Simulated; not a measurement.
# Charge states of Se_N in AlN

Se on an N site (Se_N) in AlN (P6₃mc), in a supercell of 72 atoms. The total energies were computed with r²SCAN. Formation energies are given with chemical potentials of the pure elements. For N that is the N-rich limit. Other conditions shift all charge states alike, by an amount that depends on the compounds of Se too. The solid line is the lowest formation energy, dotted lines continue each charge state, and the slope is the charge.

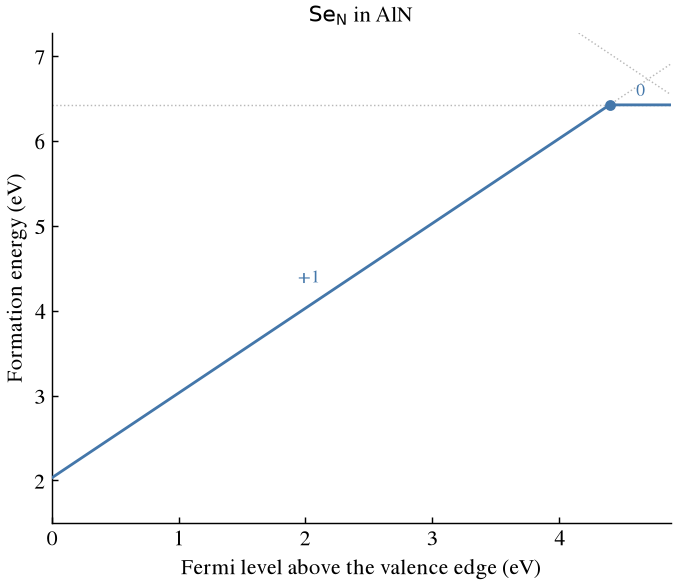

As the Fermi level rises through the gap, the lowest state goes +1 → 0. The transition level is ε(+1/0) = 4.40 eV above the valence edge. ε(0/−1) lies less than 0.2 eV outside the gap, too little to rule it out inside.

Charge states from +1 to −1 were run. Charged states carry corrections for the periodic images and the potential's zero, of up to 0.51 eV. The gap is 4.88 eV in r²SCAN, as a rule still less than the measured one. The chemical potential of Se is that of the pure element; where a compound with the host's elements holds it more firmly, the true limit is lower, which raises all these energies alike and leaves the levels alone.

Measured cost of this study's runs, whether or not they are used above, all on 4 threads of Arm Neoverse V1, shared host:

| run | level | formula | atoms | charge | k-mesh | cutoff | runs | wall time |
| --- | --- | --- | --- | --- | --- | --- | --- | --- |
| relaxation of atoms | r2SCAN | Al36SeN35 | 72 | -1 | 1×1×1 | 500 eV | 1 | 3.2 min |
| relaxation of atoms | r2SCAN, spin-polarised | Al36SeN35 | 72 | 0 | 1×1×1 | 500 eV | 1 | 7.9 min |
| relaxation of atoms | r2SCAN | Al36SeN35 | 72 | +1 | 1×1×1 | 500 eV | 1 | 93 s |
| relaxation of atoms and bands | r2SCAN | AlN | 8 | 0 | 3×3×1 | 500 eV | 1 | 11 s |
| SCF, from a saved state | r2SCAN | Al36SeN35 | 72 | -1 | 2×2×2 | 500 eV | 1 | 84 s |
| SCF, from a saved state | r2SCAN, spin-polarised | Al36SeN35 | 72 | 0 | 2×2×2 | 500 eV | 2 | 3.3 to 4.3 min each |
| SCF and fields at the nuclei, from a saved state | r2SCAN, spin-polarised | Al36SeN35 | 72 | 0 | 2×2×2 | 500 eV | 1 | 3.1 min |
| SCF, from a saved state | r2SCAN | Al36SeN35 | 72 | +1 | 2×2×2 | 500 eV | 1 | 85 s |
| SCF and bands | r2SCAN | AlN | 8 | 0 | 6×6×2 | 500 eV | 1 | 7.4 s |
| place-levels (post-processing) | r2SCAN | Al36SeN35 | 72 | 0 | – | – | 1 | 0.35 s |

Each time is that of one step. Some steps read the files of earlier runs, which need not all be listed here.
